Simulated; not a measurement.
# C3H9AlO2: one molecule under many settings

How do the results and run time of C3H9AlO2 respond when the settings are drawn wide?

Method: the settings change from run to run; program: unnamed code, Gaussian basis.

### 1 The molecule

An earlier PBE0-D4 in a triple-zeta def2 set relaxation fixed the geometry.

SMILES `C[CH2][Al]([OH])[O]C`, 15 atoms, charge 0, spin multiplicity 1.

Atoms are counted from 1 here; the program's logs count them from 0.

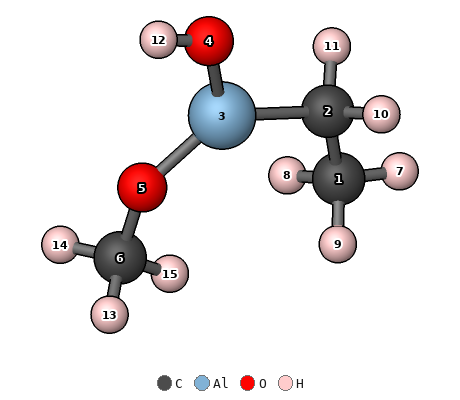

The geometry (carbon dark grey, aluminium light blue, oxygen red, hydrogen pink); atoms are numbered from 1 in the order of the file.

Geometry (Å):

```xyz
15
charge 0, multiplicity 1
C    -0.0711   -1.4590    1.3089
C     0.9213   -1.3370    0.1534
Al    0.7601    0.2286   -0.9961
O     1.8567    0.3847   -2.2804
O    -0.3868    1.4512   -0.8200
C    -1.4553    1.8146   -0.0046
H     0.0946   -2.3677    1.8955
H    -1.1052   -1.4906    0.9552
H     0.0028   -0.6145    1.9993
H     1.9504   -1.3522    0.5336
H     0.8589   -2.2196   -0.4955
H     1.8317    1.1283   -2.8805
H    -1.2709    2.7952    0.4484
H    -2.3757    1.8893   -0.5945
H    -1.6332    1.0979    0.8064
```

### 2 B2PLYP/cc-pVDZ

Options: density fitting with cc-pVTZ-jkfit.

Contents of in.yaml:

```yaml
crystal:
  periodic: [false, false, false]
  atoms:
    - {symbol: C, position_ang: [-0.071123, -1.459018, 1.308924]}
    - {symbol: C, position_ang: [0.921338, -1.337047, 0.153382]}
    - {symbol: Al, position_ang: [0.760057, 0.228571, -0.996134]}
    - {symbol: O, position_ang: [1.856683, 0.384664, -2.280411]}
    - {symbol: O, position_ang: [-0.386777, 1.451178, -0.819972]}
    - {symbol: C, position_ang: [-1.455319, 1.814614, -0.004565]}
    - {symbol: H, position_ang: [0.094640, -2.367678, 1.895488]}
    - {symbol: H, position_ang: [-1.105197, -1.490592, 0.955242]}
    - {symbol: H, position_ang: [0.002788, -0.614467, 1.999343]}
    - {symbol: H, position_ang: [1.950371, -1.352201, 0.533634]}
    - {symbol: H, position_ang: [0.858949, -2.219619, -0.495467]}
    - {symbol: H, position_ang: [1.831712, 1.128278, -2.880483]}
    - {symbol: H, position_ang: [-1.270916, 2.795158, 0.448414]}
    - {symbol: H, position_ang: [-2.375718, 1.889332, -0.594530]}
    - {symbol: H, position_ang: [-1.633188, 1.097928, 0.806436]}
basis:
  gaussian: {orbitals: cc-pVDZ, fitting: {mean_field: cc-pVTZ-jkfit}}
hamiltonian: {xc: {name: B2PLYP}}
output: {forces: true}
```

Command:

```
dft run in.yaml --threads 2 --pin off --events-out ev --progress --plain --max-ram 32768MiB --backend cpu
```

Standard output:

```text
Functional definition: B2PLYP
  name "B2PLYP"
  cite "Grimme, J. Chem. Phys. 124, 034108 (2006) doi:10.1063/1.2148954"
  cite "Becke, Phys. Rev. A 38, 3098 (1988) doi:10.1103/PhysRevA.38.3098"
  cite "Lee, Yang & Parr, Phys. Rev. B 37, 785 (1988) doi:10.1103/PhysRevB.37.785"
  parameter a = 0.53
  parameter c = 0.27
  exchange = (1 - a)*b88_x + a*exact_x
  correlation = (1 - c)*lyp_c + c*(mp2_os + mp2_ss)
786 factors; integrals over basis functions are off by at most 1.0e-1 eV
mean field evaluation 1: about -13924.0380 eV, gradient 6.8e1 eV
mean field evaluation 2: about -13924.0395 eV, gradient 6.8e1 eV
mean field evaluation 4: about -13933.0943 eV, gradient 6.4e0 eV
mean field evaluation 8: about -13933.1764 eV, gradient 1.3e-1 eV
mean field evaluation 16: about -13933.1764 eV, gradient 1.2e-5 eV
mean field -13933.17638941 eV, -512.0347880646 hartree, gradient 4.0e-6 eV, S^2 0.000000; 0 other end points of the search recorded, 0 dependent functions left out
10 core orbitals not correlated: weight in the atoms' cores, before any rotation towards them, 1.000 or more for the frozen orbitals, at most 0.000 for the correlated occupied ones
reference -13933.17656857 eV, -512.0347946487 hartree; 18, 18 occupied and 105, 105 virtual orbitals, 786 factors
second order -28.75402958 eV of doubles, -0.00000000 eV of singles
the calculation of the forces begins
Total energy: -13940.94015656 eV, -512.3201012449 hartree
Atom 0 at    -0.071123    -1.459018     1.308924 Å, force     0.029603    -0.027575    -0.010783 eV/Å
Atom 1 at     0.921338    -1.337047     0.153382 Å, force    -0.024193     0.057106    -0.021242 eV/Å
Atom 2 at     0.760057     0.228571    -0.996134 Å, force     0.121438    -0.693003     0.458933 eV/Å
Atom 3 at     1.856683     0.384664    -2.280411 Å, force     0.632745    -0.196942    -0.499588 eV/Å
Atom 4 at    -0.386777     1.451178    -0.819972 Å, force    -0.358957     0.661718    -0.181270 eV/Å
Atom 5 at    -1.455319     1.814614    -0.004565 Å, force    -0.140422     0.057388     0.100348 eV/Å
Atom 6 at     0.094640    -2.367678     1.895488 Å, force     0.038219    -0.245388     0.166013 eV/Å
Atom 7 at    -1.105197    -1.490592     0.955242 Å, force    -0.290729    -0.012361    -0.096698 eV/Å
Atom 8 at     0.002788    -0.614467     1.999343 Å, force     0.020987     0.234855     0.195891 eV/Å
Atom 9 at     1.950371    -1.352201     0.533634 Å, force     0.280104     0.002307     0.102467 eV/Å
Atom 10 at     0.858949    -2.219619    -0.495467 Å, force    -0.021363    -0.236515    -0.179685 eV/Å
Atom 11 at     1.831712     1.128278    -2.880483 Å, force    -0.004288     0.284055    -0.235098 eV/Å
Atom 12 at    -1.270916     2.795158     0.448414 Å, force     0.028811     0.256483     0.123314 eV/Å
Atom 13 at    -2.375718     1.889332    -0.594530 Å, force    -0.248036     0.028990    -0.138273 eV/Å
Atom 14 at    -1.633188     1.097928     0.806436 Å, force    -0.063918    -0.171118     0.215670 eV/Å
Dipole moment:    -0.199050     0.081900     0.139439 e Å
```

Wall time 7.5 s (2 threads of AMD EPYC 7R13, shared host).

Largest force 0.840 eV/Å, dipole 1.23 D.

### 3 SVWN5/cc-pVDZ

Set apart from the defaults: charge -1, multiplicity 2, atoms shaken by 0.03 Å, finite nuclei.

Contents of in.yaml:

```yaml
crystal:
  periodic: [false, false, false]
  atoms:
    - {symbol: C, position_ang: [-0.115744, -1.484494, 1.268117]}
    - {symbol: C, position_ang: [0.974283, -1.331671, 0.141507]}
    - {symbol: Al, position_ang: [0.798292, 0.214340, -0.980690]}
    - {symbol: O, position_ang: [1.848269, 0.423775, -2.288247]}
    - {symbol: O, position_ang: [-0.369837, 1.451178, -0.880244]}
    - {symbol: C, position_ang: [-1.498589, 1.812457, -0.015109]}
    - {symbol: H, position_ang: [0.104893, -2.404183, 1.926805]}
    - {symbol: H, position_ang: [-1.147067, -1.518992, 0.971588]}
    - {symbol: H, position_ang: [-0.014006, -0.657955, 1.969538]}
    - {symbol: H, position_ang: [1.990569, -1.369722, 0.532962]}
    - {symbol: H, position_ang: [0.893162, -2.265666, -0.440137]}
    - {symbol: H, position_ang: [1.804361, 1.175361, -2.963045]}
    - {symbol: H, position_ang: [-1.287554, 2.834566, 0.458948]}
    - {symbol: H, position_ang: [-2.326265, 1.904966, -0.574395]}
    - {symbol: H, position_ang: [-1.634600, 1.107659, 0.820712]}
basis:
  gaussian: {orbitals: cc-pVDZ, nuclear_model: gaussian}
total_charge: -1
magnetization: {spin_polarized: true, initial_magnetization: 1}
hamiltonian: {xc: {name: SVWN5}}
```

The command is unchanged.

Standard output:

```text
Functional definition: SVWN5
  name "SVWN5"
  cite "Dirac, Proc. Camb. Phil. Soc. 26, 376 (1930) doi:10.1017/S0305004100016108"
  cite "Slater, Phys. Rev. 81, 385 (1951) doi:10.1103/PhysRev.81.385"
  cite "Vosko, Wilk & Nusair, Can. J. Phys. 58, 1200 (1980) doi:10.1139/p80-159"
  exchange = slater_x
  correlation = vwn5_c
1585 factors; their error is unknown
mean field evaluation 1: about -13847.4713 eV, gradient 5.3e1 eV
mean field evaluation 2: about -13811.3723 eV, gradient 1.0e2 eV
mean field evaluation 4: about -13859.7833 eV, gradient 1.0e1 eV
mean field evaluation 8: about -13860.3521 eV, gradient 2.2e-1 eV
mean field evaluation 16: about -13860.2888 eV, gradient 1.6e-3 eV
mean field evaluation 32: about -13860.1162 eV, gradient 6.7e-1 eV
mean field -13860.28879886 eV, -509.3562185168 hartree, gradient 4.5e-5 eV, S^2 0.751052; 4 other end points of the search recorded, 0 dependent functions left out
reference -13860.28884305 eV, -509.3562201407 hartree; 29, 28 occupied and 104, 105 virtual orbitals, 1585 factors
Total energy: -13860.28884305 eV, -509.3562201407 hartree
```

Run time: 2.8 s. Hardware: 2 threads of AMD EPYC 7R13, shared host.

⟨S²⟩ 0.751.

### 4 wPBEh/def2-TZVP

This run has relativity set to none.

Contents of in.yaml:

```yaml
crystal:
  periodic: [false, false, false]
  atoms:
    - {symbol: C, position_ang: [-0.071123, -1.459018, 1.308924]}
    - {symbol: C, position_ang: [0.921338, -1.337047, 0.153382]}
    - {symbol: Al, position_ang: [0.760057, 0.228571, -0.996134]}
    - {symbol: O, position_ang: [1.856683, 0.384664, -2.280411]}
    - {symbol: O, position_ang: [-0.386777, 1.451178, -0.819972]}
    - {symbol: C, position_ang: [-1.455319, 1.814614, -0.004565]}
    - {symbol: H, position_ang: [0.094640, -2.367678, 1.895488]}
    - {symbol: H, position_ang: [-1.105197, -1.490592, 0.955242]}
    - {symbol: H, position_ang: [0.002788, -0.614467, 1.999343]}
    - {symbol: H, position_ang: [1.950371, -1.352201, 0.533634]}
    - {symbol: H, position_ang: [0.858949, -2.219619, -0.495467]}
    - {symbol: H, position_ang: [1.831712, 1.128278, -2.880483]}
    - {symbol: H, position_ang: [-1.270916, 2.795158, 0.448414]}
    - {symbol: H, position_ang: [-2.375718, 1.889332, -0.594530]}
    - {symbol: H, position_ang: [-1.633188, 1.097928, 0.806436]}
basis:
  gaussian: {orbitals: def2-TZVP}
hamiltonian: {xc: {name: wPBEh}, pseudopotentials: {relativity: none}}
output: {forces: true}
```

The command is unchanged.

Standard output:

```text
Functional definition: wPBEh
  name "wPBEh"
  cite "Heyd, Scuseria & Ernzerhof, J. Chem. Phys. 118, 8207 (2003) doi:10.1063/1.1564060"
  cite "Krukau, Vydrov, Izmaylov & Scuseria, J. Chem. Phys. 125, 224106 (2006) doi:10.1063/1.2404663"
  cite "Heyd & Scuseria, J. Chem. Phys. 120, 7274 (2004) doi:10.1063/1.1668634"
  cite "Ernzerhof & Perdew, J. Chem. Phys. 109, 3313 (1998) doi:10.1063/1.476928"
  cite "Perdew, Burke & Ernzerhof, Phys. Rev. Lett. 77, 3865 (1996) doi:10.1103/PhysRevLett.77.3865"
  parent pbe
  parameter a = 0.25
  parameter omega = 0.11/bohr
  exchange = wpbe_x - a*pbe_x_sr(omega) + a*exact_x_sr(omega)
  correlation = pbe_c
1517 factors; their error is unknown
121 factors; integrals over basis functions are off by at most 3.5e-7 eV
mean field evaluation 1: about -13925.6653 eV, gradient 9.8e1 eV
mean field evaluation 2: about -13898.1361 eV, gradient 1.5e2 eV
mean field evaluation 4: about -13944.3557 eV, gradient 9.1e0 eV
mean field evaluation 8: about -13944.5415 eV, gradient 2.3e-1 eV
mean field evaluation 16: about -13944.5466 eV, gradient 2.6e-4 eV
mean field -13944.54664469 eV, -512.4526372392 hartree, gradient 1.9e-5 eV, S^2 0.000000; 0 other end points of the search recorded, 0 dependent functions left out
the calculation of the forces begins
reference -13944.54669669 eV, -512.4526391500 hartree; 28, 28 occupied and 218, 218 virtual orbitals, 1517 factors
Total energy: -13944.54669669 eV, -512.4526391500 hartree
Atom 0 at    -0.071123    -1.459018     1.308924 Å, force    -0.006520    -0.008786     0.011917 eV/Å
Atom 1 at     0.921338    -1.337047     0.153382 Å, force     0.015781    -0.019132     0.000120 eV/Å
Atom 2 at     0.760057     0.228571    -0.996134 Å, force     0.006863    -0.007757     0.002427 eV/Å
Atom 3 at     1.856683     0.384664    -2.280411 Å, force     0.006532     0.009502    -0.015185 eV/Å
Atom 4 at    -0.386777     1.451178    -0.819972 Å, force     0.007495     0.006074    -0.015054 eV/Å
Atom 5 at    -1.455319     1.814614    -0.004565 Å, force    -0.034979     0.023739     0.017699 eV/Å
Atom 6 at     0.094640    -2.367678     1.895488 Å, force    -0.001454     0.004795    -0.001846 eV/Å
Atom 7 at    -1.105197    -1.490592     0.955242 Å, force     0.006856    -0.004597     0.005877 eV/Å
Atom 8 at     0.002788    -0.614467     1.999343 Å, force     0.000022    -0.009506    -0.001682 eV/Å
Atom 9 at     1.950371    -1.352201     0.533634 Å, force    -0.008561    -0.001932    -0.003425 eV/Å
Atom 10 at     0.858949    -2.219619    -0.495467 Å, force     0.001039     0.006290     0.007711 eV/Å
Atom 11 at     1.831712     1.128278    -2.880483 Å, force     0.005994    -0.003333    -0.003800 eV/Å
Atom 12 at    -1.270916     2.795158     0.448414 Å, force    -0.004453    -0.006827    -0.003270 eV/Å
Atom 13 at    -2.375718     1.889332    -0.594530 Å, force     0.006446     0.001506     0.006604 eV/Å
Atom 14 at    -1.633188     1.097928     0.806436 Å, force    -0.001060     0.009966    -0.008094 eV/Å
Dipole moment:    -0.200865     0.070654     0.150871 e Å
```

Run time: 8 s. Hardware: 2 threads of AMD EPYC 7R13, shared host; peak memory 0.8 GiB.

Largest force 0.046 eV/Å, dipole 1.25 D.

### 5 B97/cc-pVTZ

Options: coordinates scaled by 1.12, high accuracy.

Contents of in.yaml:

```yaml
crystal:
  periodic: [false, false, false]
  atoms:
    - {symbol: C, position_ang: [-0.079658, -1.634100, 1.465994]}
    - {symbol: C, position_ang: [1.031899, -1.497493, 0.171788]}
    - {symbol: Al, position_ang: [0.851263, 0.256000, -1.115670]}
    - {symbol: O, position_ang: [2.079485, 0.430824, -2.554061]}
    - {symbol: O, position_ang: [-0.433191, 1.625319, -0.918369]}
    - {symbol: C, position_ang: [-1.629957, 2.032368, -0.005113]}
    - {symbol: H, position_ang: [0.105997, -2.651799, 2.122946]}
    - {symbol: H, position_ang: [-1.237821, -1.669463, 1.069871]}
    - {symbol: H, position_ang: [0.003123, -0.688203, 2.239264]}
    - {symbol: H, position_ang: [2.184416, -1.514465, 0.597671]}
    - {symbol: H, position_ang: [0.962023, -2.485974, -0.554923]}
    - {symbol: H, position_ang: [2.051517, 1.263671, -3.226141]}
    - {symbol: H, position_ang: [-1.423426, 3.130577, 0.502224]}
    - {symbol: H, position_ang: [-2.660804, 2.116052, -0.665874]}
    - {symbol: H, position_ang: [-1.829170, 1.229679, 0.903208]}
basis:
  gaussian: {orbitals: cc-pVTZ}
hamiltonian: {xc: {name: B97}}
accuracy: high
output: {forces: true}
```

Command:

```
dft run in.yaml --threads 2 --pin off --events-out ev --progress --plain --max-ram 32768MiB --backend cuda --devices 0, --max-vram 18GiB
```

Standard output:

```text
Functional definition: B97
  name "B97"
  cite "Becke, J. Chem. Phys. 107, 8554 (1997) doi:10.1063/1.475007"
  parameter cx = 0.1943
  parameter cx0 = 0.8094
  parameter cx1 = 0.5073
  parameter cx2 = 0.7481
  parameter css0 = 0.1737
  parameter css1 = 2.3487
  parameter css2 = -2.4868
  parameter cos0 = 0.9454
  parameter cos1 = 0.7471
  parameter cos2 = -4.5961
  exchange = spin_sum(e_x_unif_s*poly(b97_u_x, cx0, cx1, cx2)) + cx*exact_x
  correlation = spin_sum(e_c_pw_same_spin*poly(b97_u_same, css0, css1, css2))
      + integral(e_c_pw_opposite_spin*poly(b97_u_opposite, cos0, cos1, cos2))
5731 factors; integrals over basis functions are off by at most 6.6e-8 eV
mean field evaluation 1: about -13932.0078 eV, gradient 8.8e1 eV
mean field evaluation 2: about -13887.9465 eV, gradient 1.7e2 eV
mean field evaluation 4: about -13947.1571 eV, gradient 1.2e1 eV
mean field evaluation 8: about -13947.5940 eV, gradient 1.6e0 eV
mean field evaluation 16: about -13947.5989 eV, gradient 6.4e-4 eV
mean field -13947.59890321 eV, -512.5648056708 hartree, gradient 3.3e-8 eV, S^2 0.000000; 0 other end points of the search recorded, 0 dependent functions left out
the calculation of the forces begins
reference -13947.59890660 eV, -512.5648057956 hartree; 28, 28 occupied and 282, 282 virtual orbitals, 5731 factors
Total energy: -13947.59890660 eV, -512.5648057956 hartree
Atom 0 at    -0.079658    -1.634100     1.465994 Å, force    -0.366067     0.034355     0.357897 eV/Å
Atom 1 at     1.031899    -1.497493     0.171788 Å, force     0.617777    -1.034003     0.216693 eV/Å
Atom 2 at     0.851263     0.256000    -1.115670 Å, force    -0.233478     0.958605    -0.558950 eV/Å
Atom 3 at     2.079485     0.430824    -2.554061 Å, force    -1.857987     2.560570    -0.203619 eV/Å
Atom 4 at    -0.433191     1.625319    -0.918369 Å, force    -0.765263    -0.827780     1.497029 eV/Å
Atom 5 at    -1.629957     2.032368    -0.005113 Å, force     0.028255    -0.217706     0.152904 eV/Å
Atom 6 at     0.105997    -2.651799     2.122946 Å, force    -0.355357     2.523685    -1.740196 eV/Å
Atom 7 at    -1.237821    -1.669463     1.069871 Å, force     2.962485     0.093567     0.878023 eV/Å
Atom 8 at     0.003123    -0.688203     2.239264 Å, force    -0.112220    -2.337384    -2.020018 eV/Å
Atom 9 at     2.184416    -1.514465     0.597671 Å, force    -2.883457     0.057175    -0.944031 eV/Å
Atom 10 at     0.962023    -2.485974    -0.554923 Å, force     0.074013     2.407610     1.845797 eV/Å
Atom 11 at     2.051517     1.263671    -3.226141 Å, force    -0.195179    -3.058877     2.781351 eV/Å
Atom 12 at    -1.423426     3.130577     0.502224 Å, force    -0.293209    -2.802691    -1.407355 eV/Å
Atom 13 at    -2.660804     2.116052    -0.665874 Å, force     2.763287    -0.294604     1.481059 eV/Å
Atom 14 at    -1.829170     1.229679     0.903208 Å, force     0.616402     1.937477    -2.336584 eV/Å
Dipole moment:    -0.217833     0.004479     0.224568 e Å
```

Run time: 23 s. Hardware: 1 × H100 (card shared with other runs) with 2 threads of AMD EPYC 7R13, shared host; peak host memory 1.6 GiB.

Largest force 4.139 eV/Å, dipole 1.50 D.

### 6 wB97M-V/STO-3G

Options: unrestricted orbitals, a grid of angular degree 11, finite nuclei, relativity set to none.

Contents of in.yaml:

```yaml
crystal:
  periodic: [false, false, false]
  atoms:
    - {symbol: C, position_ang: [-0.071123, -1.459018, 1.308924]}
    - {symbol: C, position_ang: [0.921338, -1.337047, 0.153382]}
    - {symbol: Al, position_ang: [0.760057, 0.228571, -0.996134]}
    - {symbol: O, position_ang: [1.856683, 0.384664, -2.280411]}
    - {symbol: O, position_ang: [-0.386777, 1.451178, -0.819972]}
    - {symbol: C, position_ang: [-1.455319, 1.814614, -0.004565]}
    - {symbol: H, position_ang: [0.094640, -2.367678, 1.895488]}
    - {symbol: H, position_ang: [-1.105197, -1.490592, 0.955242]}
    - {symbol: H, position_ang: [0.002788, -0.614467, 1.999343]}
    - {symbol: H, position_ang: [1.950371, -1.352201, 0.533634]}
    - {symbol: H, position_ang: [0.858949, -2.219619, -0.495467]}
    - {symbol: H, position_ang: [1.831712, 1.128278, -2.880483]}
    - {symbol: H, position_ang: [-1.270916, 2.795158, 0.448414]}
    - {symbol: H, position_ang: [-2.375718, 1.889332, -0.594530]}
    - {symbol: H, position_ang: [-1.633188, 1.097928, 0.806436]}
basis:
  gaussian: {orbitals: STO-3G, final_grid: {core_spheres: 5, valence_spheres: 4, degree: 11}, nuclear_model: gaussian}
magnetization: {spin_polarized: true, initial_magnetization: 0}
hamiltonian: {xc: {name: wB97M-V}, pseudopotentials: {relativity: none}}
```

Command:

```
dft run in.yaml --threads 2 --pin off --events-out ev --progress --plain --max-ram 32768MiB --backend cpu
```

Standard output:

```text
Functional definition: wB97M-V
  name "wB97M-V"
  cite "Mardirossian & Head-Gordon, J. Chem. Phys. 144, 214110 (2016) doi:10.1063/1.4952647"
  cite "Becke, J. Chem. Phys. 107, 8554 (1997) doi:10.1063/1.475007"
  cite "Vydrov & Van Voorhis, J. Chem. Phys. 133, 244103 (2010) doi:10.1063/1.3521275"
  # Of w^i u^j: cxij and so on, Table III.
  parameter omega = 0.3/bohr
  parameter cx = 0.15
  parameter cx01 = 1.007
  parameter cx10 = 0.259
  parameter css00 = 0.443
  parameter css04 = -1.437
  parameter css10 = -4.535
  parameter css20 = -3.390
  parameter css43 = 4.278
  parameter cos00 = 1.000
  parameter cos10 = 1.358
  parameter cos20 = 2.924
  parameter cos21 = -8.812
  parameter cos60 = -1.390
  parameter cos61 = 9.142
  parameter b = 6.0
  parameter c = 0.01
  gx(w, u) = 1 - cx + cx01*u + cx10*w
  gss(w, u) = css00 + css04*u^4 + css10*w + css20*w^2 + css43*w^4*u^3
  gos(w, u) = cos00 + cos10*w + (cos20 + cos21*u)*w^2 + (cos60 + cos61*u)*w^6
  exchange = spin_sum(e_x_unif_sr(omega)*gx(b97_w, b97_u_x)) + cx*exact_x_sr(omega) + exact_x_lr(omega)
  correlation = spin_sum(e_c_pw_mod_same_spin*gss(b97_w, b97_u_same))
      + integral(e_c_pw_mod_opposite_spin*gos(b97_w_opposite, b97_u_opposite)) + vv10(b, c)
579 factors; integrals over basis functions are off by at most 8.5e-5 eV
236 factors; integrals over basis functions are off by at most 2.3e-6 eV
mean field evaluation 1: about -13771.9320 eV, gradient 2.3e1 eV
mean field evaluation 2: about -13774.2526 eV, gradient 1.5e1 eV
mean field evaluation 4: about -13775.5311 eV, gradient 4.5e-1 eV
mean field evaluation 8: about -13775.4575 eV, gradient 8.2e-3 eV
mean field -13775.45751949 eV, -506.2387265008 hartree, gradient 3.6e-5 eV, S^2 0.000000; 0 other end points of the search recorded, 0 dependent functions left out
reference -13775.45760130 eV, -506.2387295072 hartree; 28, 28 occupied and 15, 15 virtual orbitals, 579 factors
Total energy: -13775.45760130 eV, -506.2387295072 hartree
```

It took 2.2 s on 2 threads of AMD EPYC 7R13, shared host.

⟨S²⟩ 0.000.

(Continued in part 2 of 2.)
